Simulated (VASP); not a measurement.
# Electron bands of YSb, by element

YSb (space group Fm3̄m, No. 225), with a = 6.165 Å. Computed with LDA in VASP (11 × 11 × 11 k-points). The size of the dots shows how much of each state lies on each element, as shares of the weight projected on atoms.

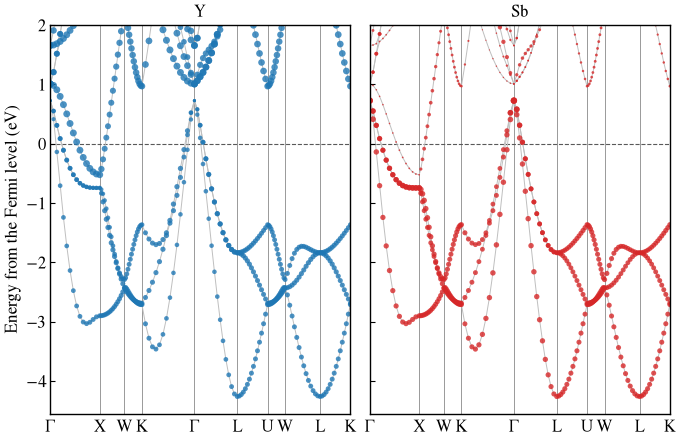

Within 0.3 eV of the Fermi level the states on these lines have 58 % of their weight on Y and 42 % on Sb. Spin–orbit coupling is left out; with Sb in the crystal it would split and shift some of these bands, gaps included.

The run (VASP, SCF and bands, LDA, YSb, 2 atoms, k-mesh 11×11×11, cutoff 400 eV) took 99 s on 2 MPI ranks of AMD EPYC 7R43 (Zen 3), shared host.
